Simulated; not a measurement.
# Single-point calculation of WNCl3

System: WNCl3.
Method: RKS PBE0-D4/def2-SVP.

The geometry comes from this level: PBE0-D4/def2-SVP.

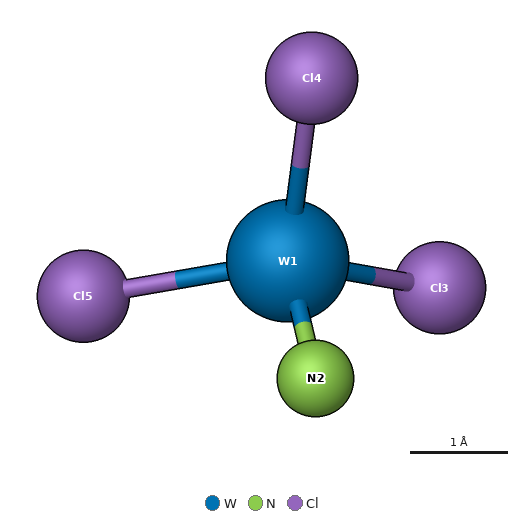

Figure 1. The structure (ball-and-stick view, seen at a tilt; atoms are numbered from 1 in the order of the input). Sticks mark near contacts.

### Input file
```yaml
crystal:
  periodic: [false, false, false]
  atoms:
    - {symbol: W, position_ang: [0.000085, -0.000066, 0.007163]}
    - {symbol: N, position_ang: [0.007443, -0.013627, 1.658805]}
    - {symbol: Cl, position_ang: [2.191368, 0.009142, -0.565151]}
    - {symbol: Cl, position_ang: [-1.103235, 1.902164, -0.534839]}
    - {symbol: Cl, position_ang: [-1.095660, -1.897603, -0.565978]}
basis:
  gaussian: {orbitals: def2-SVP, initial_orbitals: start.molden}
hamiltonian: {xc: pbe0, dispersion: d4}
output: {orbitals: {seedname: orbitals}}
```

Launch command:
```bash
dft run in.yaml --threads 4 --pin off --events-out ev --progress --plain --max-ram 3916MiB
```

### Output
```
Functional definition: PBE0
  name "PBE0"
  cite "Adamo & Barone, J. Chem. Phys. 110, 6158 (1999) doi:10.1063/1.478522"
  cite "Perdew, Burke & Ernzerhof, Phys. Rev. Lett. 77, 3865 (1996) doi:10.1103/PhysRevLett.77.3865"
  parent pbe
  parameter a = 0.25
  parameter kappa = 0.804
  parameter beta = 0.06672455060314922
  exchange = (1 - a)*pbe_x(kappa = kappa, mu = beta*pi^2/3) + a*exact_x
  correlation = pbe_c(beta = beta)
931 factors; integrals over basis functions are off by at most 1.0e-3 eV
mean field evaluation 1: about -40860.6745 eV, gradient 6.9e-1 eV
mean field evaluation 2: about -40860.8437 eV, gradient 8.8e-4 eV
mean field evaluation 4: about -40860.8437 eV, gradient 2.0e-5 eV
mean field evaluation 8: about -40859.9437 eV, gradient 1.7e1 eV
mean field evaluation 16: about -40860.8437 eV, gradient 1.8e-2 eV
mean field -40860.84369752 eV, -1501.6083094092 hartree, gradient 2.0e-5 eV, S^2 0.000000; 1 other end points of the search recorded, 0 dependent functions left out
reference -40860.84374299 eV, -1501.6083110804 hartree; 36, 36 occupied and 64, 64 virtual orbitals, 931 factors
Total energy: -40861.04103312 eV, -1501.6155613587 hartree
```

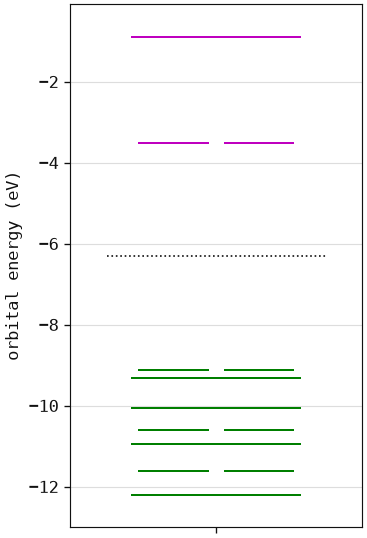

Figure 2. Orbital energies near the frontier; the dotted line parts filled from empty levels, and levels within 0.02 eV of each other stand side by side. Highest filled −9.11 eV, lowest empty −3.51 eV, 5.60 eV apart.

### Summary

```csv
quantity,value
outcome,converged
total energy,−40861.0410 eV
mean-field energy,−40860.8437 eV
dispersion energy,−0.1973 eV
SCF solution under orbital rotations,stable
HOMO,−9.11 eV
LUMO,−3.51 eV
hardware,"4 threads of Arm Neoverse V2, 108 GiB of memory available, shared host"
wall time,1.6 s (CPU time 5.9 s)
peak memory,0.2 GiB
```
